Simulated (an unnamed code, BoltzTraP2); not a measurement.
## BaS: deformation potentials from strained cells

Aim: how do the band edges of BaS move and split under small strains? The cell was relaxed beforehand at this level; its volume lies 2.0 % over that of the starting entry.

Method: DFT PBE, scalar-relativistic, plane waves, PAW, in the unnamed code.

## (1) The starting structure

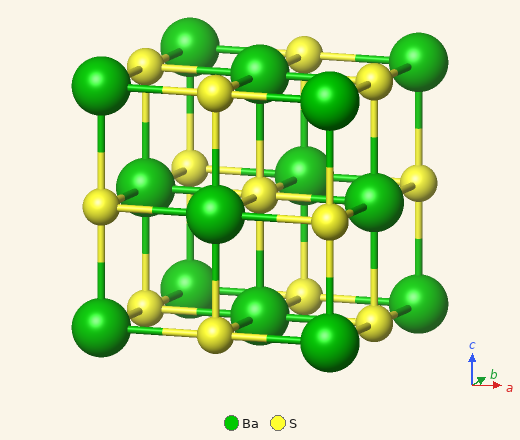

The cell as given, slightly off an axis (barium green, sulfur yellow). This picture shows the conventional cell, with its axes. Some periodic images of atoms are drawn too.

## (2) Tight relaxation

The runs that follow take small differences, which need a base closer to rest than an ordinary relaxation gives.

The input, input.yaml:

```yaml
crystal:
  lattice:
    - [0.0, 3.2143927454, 3.2143927454]
    - [3.2143927454, 0.0, 3.2143927454]
    - [3.2143927454, 3.2143927454, 0.0]
  atoms:
    - { symbol: Ba, position: [0.0, 0.0, 0.0] }
    - { symbol: S, position: [0.5, 0.5, 0.5] }
kpoints:
  mp_grid: { grid: [8, 8, 8] }
hamiltonian:
  xc: pbe
scf:
  occupations: { method: fixed }
output:
  forces: true
  stress: true
  eigenvalues: true
relax:
  adjacent_minimum: "off"
  f_tol: 0.001
  max_steps: 60
  cell: { stress_tol: 0.01 }
```

Started as:

```
$ dft run input.yaml --threads 2 --pin off --max-ram 5120MiB --backend cpu --events-out ev --progress --plain --runs-dir out
```

Numbers of over 12 decimals in the logs are rounded to 6 here.

The log of the run:

```text
Engine: dft, x86_64-unknown-linux-gnu
Pseudopotentials: kind: paw
Pseudopotential: Ba, paw, valence charge 10, recommended cutoff 420 eV (normal), Ba.paw
Pseudopotential: S, paw, valence charge 6, recommended cutoff 420 eV (normal), S.paw
Functional definition: PBE
  parameter kappa = 0.804
  parameter beta = 0.066725
  exchange = pbe_x(kappa = kappa, mu = beta*pi^2/3)
[...]
--- Relaxed structure (1 steps of the walk, 1 accepted, 1 SCFs on fresh bases) ---
  F+E_penalty+E_count = -6855.86415217 eV   max|allowed force component| = 2.163e-29 eV/Å   (the final SCF, on the basis selected at the relaxed cell)
  cell:  # Å, volume = 66.4243 Å³
    - [0.0, 3.2143927454, 3.2143927454]
    - [3.2143927454, 0.0, 3.2143927454]
    - [3.2143927454, 3.2143927454, 0.0]
  atoms:
    - { symbol: Ba, position: [0.0, 0.0, 0.0] }
    - { symbol: S, position: [0.500000, 0.500000, 0.500000] }
[key lines of the parts left out:]
SCF converged after 5 iterations
Free energy (F): -6855.864152 eV
Fermi energy:    5.610413 eV
P = ⅓ Tr σ = -0.0073 GPa (-0.073 kbar)
```

The job ended after 2.2 s (2 threads of Intel Xeon Platinum 8259CL at 2.50GHz (Skylake/Cascade Lake), shared host; peak memory 0.4 GiB; 4 s of CPU time).

Little changed from the start: no atom moved by 0.005 Å and no cell edge by 0.1 %.

Numbers from this step:

```
free energy                         : -6855.8642 eV
pressure                            : -0.007299 GPa
energy per atom                     : -3427.9321 eV
volume per atom                     : 33.21 Å³
VBM k                               : 0, 0, 0
CBM k                               : 0, -0.5, -0.5
gap on the ground-state mesh        : 2.234 eV
direct gap on the ground-state mesh : 2.350 eV
```

## (3) Curvature at the band edges

The curvature is taken from levels at small steps around each extremum, in 13 directions and at two step lengths.

input.yaml, the sections that differ from step 2:

```yaml
scf:
  occupations: { method: gaussian, width: 0.01 }
  n_extra_bands: 8
output:
  eigenvalues: true
  eigenstates:
    kpoints:
      - [0.0, -0.5, -0.5]
      - [0.0, -0.495907308, -0.495907308]
      - [0.004092692, -0.5, -0.495907308]
      - [0.004092692, -0.495907308, -0.5]
      - [0.00289397, -0.49710603, -0.49421206]
      - [-0.00289397, -0.49710603, -0.5]
      - [0.00289397, -0.49421206, -0.49710603]
      - [-0.00289397, -0.5, -0.49710603]
      [... 151 more points cut here ...]
checkpoint:
  read: start.run
  write: ck
  compress: false
  write_wavefunctions: false
  write_every: 100000
# crystal, kpoints, hamiltonian: as in step 2
# relax: removed
```

The log of the run:

```text
Warning: checkpoint.read: basis.xc_grid differs: saved 2, current 1 (points along each axis for each point of the dense box; where the key is left out runs that use forces, runs that use the stress, dielectric runs by a finite field, finite-displacement phonons, runs of phonons.displacement_patterns under a GGA or a meta-GGA, phonons by method: dfpt, dielectric runs by the response, runs on support functions, runs on [...]
[...]
--- Band table (eV; the first three rows and the last of 29) ---
  k-point 0: bands = [... 4 lower, -4.6532, 5.6104, 5.6104, 5.6104, 9.2022, 9.5695, 9.5695, 9.5695, ... 4 higher]
  k-point 1: bands = [... 4 lower, -4.3623, 5.2299, 5.4255, 5.4255, 9.5268, 9.7851, 9.7851, 9.8009, ... 4 higher]
  k-point 2: bands = [... 4 lower, -3.9257, 4.5360, 5.0520, 5.0520, 9.7183, 10.3920, 10.3920, 10.9621, ... 4 higher]
  k-point 28: bands = [... 4 lower, -4.0603, 4.5801, 5.1745, 5.1745, 9.8892, 9.8892, 11.8777, 12.4448, ... 4 higher]
[key lines of the parts left out:]
SCF converged after 3 iterations
Free energy (F): -6855.864176 eV
Fermi energy:    6.727230 eV
```

Run time: 3.6 s. Hardware: 2 threads; peak memory 0.4 GiB.

Numbers from this step:

| Quantity | Value |
| --- | --- |
| gap | 2.234 eV |
| least direct gap at the extrema | 2.350 eV |

Principal masses from central differences at 0.008 and 0.03 1/Å; none where several bands meet, where no mass tensor could be fitted or where the gap at the point is too small for a parabola. Band extrema:

| band | point | k1 | k2 | k3 | valleys in the zone | degeneracy | E - E_VBM (eV) | direct gap there (eV) | m1 (m_e) | m2 (m_e) | m3 (m_e) | DOS mass of one valley (m_e) | conductivity mass (m_e) | non-parabolicity (1/eV) |
| --- | --- | --- | --- | --- | --- | --- | --- | --- | --- | --- | --- | --- | --- | --- |
| conduction | X | 0 | -0.5 | -0.5 | 3 | 1 | 2.234 | 2.35 | 0.339 | 0.339 | 1.3 | 0.531 | 0.45 | - |
| valence | Γ | 0 | 0 | 0 | 1 | 3 | 0 | 3.592 | - | - | - | - | - | - |
| valence | X | 0 | -0.5 | -0.5 | 3 | 2 | -0.1161 | 2.35 | - | - | - | - | - | - |

The refined gap is 2.234 eV, within a few meV of the value on the ground-state mesh. The valence top is threefold here, which spin–orbit coupling would split.

## (4) Strained cell: uniform, +0.5 %

Uniform scaling of the cell gives the volume potentials and the stiffness against it.

The cell differs from the one that the last finished run ended in (a 4.546 → 4.569 Å, b 4.546 → 4.569 Å, c 4.546 → 4.569 Å).

The input, input.yaml:

```yaml
crystal:
  lattice:
    - [0.0, 3.2304647091, 3.2304647091]
    - [3.2304647091, 0.0, 3.2304647091]
    - [3.2304647091, 3.2304647091, 0.0]
  atoms:
    - { symbol: Ba, position: [0.0, 0.0, 0.0] }
    - { symbol: S, position: [0.5, 0.5, 0.5] }
kpoints:
  mp_grid: { grid: [6, 6, 6] }
hamiltonian:
  xc: pbe
scf:
  occupations: { method: gaussian, width: 0.01 }
  n_extra_bands: 8
output:
  forces: true
  stress: true
  eigenvalues: true
  eigenstates:
    kpoints: [[0.0, 0.5, 0.5], [0.5, 0.0, 0.5], [0.5, 0.5, 0.0], [0.0, 0.0, 0.0]]
  write_potential: true
  volumetric_format: npy
```

The log of the run:

```text
[...]
Crystal: 2 atoms, lattice volume = 67.426 Å³
Basis set: ecut = 420 eV, 1363 PW (Γ), exchange–correlation on 64×64×64 points (8 copies of the dense FFT grid, shifted against one another)
Bands: 16, of which v1, the nominal top of the filled ones, is band 8 counted from 1 (7 counted from 0)
Symmetry: 48 space group operations
[...]
k-points: 16 of 216
[...]
k-point 0: bands = [... 4 lower, -4.7696, 5.4743, 5.4743, 5.4743, 8.9915, 9.4262, 9.4262, 9.4262, ... 4 higher]
  k-point 1: bands = [... 4 lower, -4.3643, 4.8746, 5.1794, 5.1794, 9.4104, 9.7979, 9.7979, 9.9411, ... 4 higher]
  k-point 2: bands = [... 4 lower, -3.8659, 4.0282, 4.7137, 4.7137, 9.8909, 10.7989, 10.7989, 11.3781, ... 4 higher]
  k-point 15: bands = [... 4 lower, -4.3187, 4.6636, 4.9875, 5.1314, 8.7303, 10.8986, 11.5700, 12.3285, ... 4 higher]
[key lines of the parts left out:]
SCF converged after 7 iterations
Free energy (F): -6855.862072 eV
Fermi energy:    6.600865 eV
P = ⅓ Tr σ = -0.6098 GPa (-6.098 kbar)
```

Wall time 1.1 s (2 threads); peak memory 0.38 GiB.

From the run's Fermi level; bands 1 to 8 are filled. Levels at the listed points:

| k1 | k2 | k3 | band 6 (eV) | band 7 (eV) | band 8 (eV) | band 9 (eV) | band 10 (eV) | band 11 (eV) |
| --- | --- | --- | --- | --- | --- | --- | --- | --- |
| 0 | 0.5 | 0.5 | -1.615 | -1.251 | -1.251 | 1.127 | 4.78 | 4.803 |
| 0.5 | 0 | 0.5 | -1.615 | -1.251 | -1.251 | 1.127 | 4.78 | 4.803 |
| 0.5 | 0.5 | 0 | -1.615 | -1.251 | -1.251 | 1.127 | 4.78 | 4.803 |
| 0 | 0 | 0 | -1.127 | -1.127 | -1.127 | 2.391 | 2.825 | 2.825 |

The pressure is -0.61 GPa.

The run ends at a pressure of -0.61 GPa.

## (5) Strained cell: uniform, -0.5 %

The same strain reversed: the difference of the two runs gives the linear term.

The cell differs from the one that the last finished run ended in (a 4.569 → 4.523 Å, b 4.569 → 4.523 Å, c 4.569 → 4.523 Å).

Changes to input.yaml since step 4:

```diff
@@ -2,5 +2,5 @@
   lattice:
-    - [0.0, 3.2304647091, 3.2304647091]
-    - [3.2304647091, 0.0, 3.2304647091]
-    - [3.2304647091, 3.2304647091, 0.0]
+    - [0.0, 3.1983207817, 3.1983207817]
+    - [3.1983207817, 0.0, 3.1983207817]
+    - [3.1983207817, 3.1983207817, 0.0]
   atoms:
```

The log of the run:

```text
[...]
Crystal: 2 atoms, lattice volume = 65.433 Å³
Basis set: ecut = 420 eV, 1243 PW (Γ), exchange–correlation on 64×64×64 points (8 copies of the dense FFT grid, shifted against one another)
Bands: 16, of which v1, the nominal top of the filled ones, is band 8 counted from 1 (7 counted from 0)
Symmetry: 48 space group operations
[...]
k-points: 16 of 216
[...]
k-point 0: bands = [... 4 lower, -4.5332, 5.7503, 5.7503, 5.7503, 9.4179, 9.7150, 9.7150, 9.7150, ... 4 higher]
  k-point 1: bands = [... 4 lower, -4.0554, 5.1339, 5.4380, 5.4380, 9.7128, 10.0993, 10.0993, 10.3754, ... 4 higher]
  k-point 2: bands = [... 4 lower, -3.5120, 4.2592, 4.9485, 4.9485, 10.2085, 11.1377, 11.1377, 11.8319, ... 4 higher]
  k-point 15: bands = [... 4 lower, -4.0190, 4.9111, 5.2905, 5.4212, 9.0021, 11.2450, 11.9917, 12.7530, ... 4 higher]
[key lines of the parts left out:]
SCF converged after 6 iterations
Free energy (F): -6855.862080 eV
Fermi energy:    6.856382 eV
P = ⅓ Tr σ = 0.6428 GPa (6.428 kbar)
```

Elapsed: 1.1 s, on 2 threads; peak memory 0.37 GiB; 1.8 s of CPU time.

From the run's Fermi level; bands 1 to 8 are filled. Levels at the listed points:

| k1 | k2 | k3 | band 6 (eV) | band 7 (eV) | band 8 (eV) | band 9 (eV) | band 10 (eV) | band 11 (eV) |
| --- | --- | --- | --- | --- | --- | --- | --- | --- |
| 0 | 0.5 | 0.5 | -1.558 | -1.214 | -1.214 | 1.106 | 4.908 | 4.987 |
| 0.5 | 0 | 0.5 | -1.558 | -1.214 | -1.214 | 1.106 | 4.908 | 4.987 |
| 0.5 | 0.5 | 0 | -1.558 | -1.214 | -1.214 | 1.106 | 4.908 | 4.987 |
| 0 | 0 | 0 | -1.106 | -1.106 | -1.106 | 2.562 | 2.859 | 2.859 |

The pressure is 0.64 GPa.

The run ends at a pressure of 0.64 GPa.

## (6) Strained cell: along z, +0.5 %

A stretch along z lowers the symmetry: it can split degenerate edges and shift valleys on the z axis against those on x and y.

The cell differs from the one that the last finished run ended in (a 4.523 → 4.557 Å, b 4.523 → 4.557 Å, c 4.523 → 4.546 Å).

Changes to input.yaml since step 5:

```diff
@@ -2,5 +2,5 @@
   lattice:
-    - [0.0, 3.1983207817, 3.1983207817]
-    - [3.1983207817, 0.0, 3.1983207817]
-    - [3.1983207817, 3.1983207817, 0.0]
+    - [0.0, 3.2143927454, 3.2304647091]
+    - [3.2143927454, 0.0, 3.2304647091]
+    - [3.2143927454, 3.2143927454, 0.0]
   atoms:
```

The log of the run:

```text
[...]
Crystal: 2 atoms, lattice volume = 66.756 Å³
Basis set: ecut = 420 eV, 1315 PW (Γ), exchange–correlation on 64×64×64 points (8 copies of the dense FFT grid, shifted against one another)
Bands: 16, of which v1, the nominal top of the filled ones, is band 8 counted from 1 (7 counted from 0)
Symmetry: 16 space group operations
[...]
k-points: 30 of 216
[...]
k-point 0: bands = [... 4 lower, -4.6920, 5.5559, 5.5696, 5.5696, 9.1306, 9.4990, 9.5331, 9.5331, ... 4 higher]
  k-point 1: bands = [... 4 lower, -4.2636, 4.9598, 5.2619, 5.2670, 9.5105, 9.8889, 9.9064, 10.0821, ... 4 higher]
  k-point 2: bands = [... 4 lower, -3.7500, 4.1041, 4.7906, 4.7913, 9.9959, 10.9083, 10.9136, 11.5263, ... 4 higher]
  k-point 29: bands = [... 4 lower, -4.6007, 5.0719, 5.4520, 5.4520, 7.8072, 11.5153, 11.5322, 13.0352, ... 4 higher]
[key lines of the parts left out:]
SCF converged after 7 iterations
Free energy (F): -6855.863555 eV
Fermi energy:    6.686814 eV
P = ⅓ Tr σ = -0.2092 GPa (-2.092 kbar)
```

Run time: 1.5 s. Hardware: 2 threads; peak memory 0.4 GiB; 2.8 s of CPU time.

From the run's Fermi level; bands 1 to 8 are filled. Levels at the listed points:

```
 k1   k2   k3  band 6 (eV)  band 7 (eV)  band 8 (eV)  band 9 (eV)  band 10 (eV)  band 11 (eV)
  0  0.5  0.5       -1.591       -1.252       -1.235        1.117         4.816         4.871
0.5    0  0.5       -1.591       -1.252       -1.235        1.117         4.816         4.871
0.5  0.5    0       -1.615       -1.235       -1.235         1.12         4.829         4.845
  0    0    0       -1.131       -1.117       -1.117        2.444         2.812         2.846
```

At this level the gap is 2.23 eV on the k-mesh of the self-consistent run, which can miss the band edges.

## (7) Strained cell: along z, -0.5 %

The same strain reversed: the difference of the two runs gives the linear term.

The cell differs from the one that the last finished run ended in (a 4.557 → 4.534 Å, b 4.557 → 4.534 Å, γ 59.8 → 60.2°).

Changes to input.yaml since step 6:

```diff
@@ -2,4 +2,4 @@
   lattice:
-    - [0.0, 3.2143927454, 3.2304647091]
-    - [3.2143927454, 0.0, 3.2304647091]
+    - [0.0, 3.2143927454, 3.1983207817]
+    - [3.2143927454, 0.0, 3.1983207817]
     - [3.2143927454, 3.2143927454, 0.0]
```

The log of the run:

```text
[...]
Crystal: 2 atoms, lattice volume = 66.092 Å³
Basis set: ecut = 420 eV, 1275 PW (Γ), exchange–correlation on 64×64×64 points (8 copies of the dense FFT grid, shifted against one another)
Bands: 16, of which v1, the nominal top of the filled ones, is band 8 counted from 1 (7 counted from 0)
Symmetry: 16 space group operations
[...]
k-points: 30 of 216
[...]
k-point 0: bands = [... 4 lower, -4.6133, 5.6521, 5.6521, 5.6667, 9.2727, 9.6064, 9.6064, 9.6411, ... 4 higher]
  k-point 1: bands = [... 4 lower, -4.1606, 5.0462, 5.3478, 5.3534, 9.6113, 9.9891, 10.0072, 10.2268, ... 4 higher]
  k-point 2: bands = [... 4 lower, -3.6321, 4.1810, 4.8688, 4.8694, 10.1017, 11.0213, 11.0265, 11.6776, ... 4 higher]
  k-point 29: bands = [... 4 lower, -4.5234, 5.2092, 5.5376, 5.5376, 7.8812, 11.6506, 11.6885, 13.1770, ... 4 higher]
[key lines of the parts left out:]
SCF converged after 6 iterations
Free energy (F): -6855.863560 eV
Fermi energy:    6.773962 eV
P = ⅓ Tr σ = 0.2082 GPa (2.082 kbar)
```

Run time: 1.5 s. Hardware: 2 threads; peak memory 0.4 GiB.

From the run's Fermi level; bands 1 to 8 are filled. Levels at the listed points:

```
 k1   k2   k3  band 6 (eV)  band 7 (eV)  band 8 (eV)  band 9 (eV)  band 10 (eV)  band 11 (eV)
  0  0.5  0.5        -1.59       -1.236       -1.218        1.111         4.852         4.926
0.5    0  0.5        -1.59       -1.236       -1.218        1.111         4.852         4.926
0.5  0.5    0       -1.565       -1.236       -1.236        1.107         4.877         4.915
  0    0    0       -1.122       -1.122       -1.107        2.499         2.833         2.833
```

The run ends at a pressure of 0.21 GPa.

(Continued in part 2 of 2.)

[Launcher and loader lines and one remark on files are left out of these logs.]

[Logs are printed without paths, hosts, clocks, repeated set-up lines and the standing remarks that a program may print on its own settings, such as how far it seeks lower states.]

[Hosts, paths, dates, database ids (printed as entryN), source tags and the programs' standing remarks are cut or masked in the printed files.]
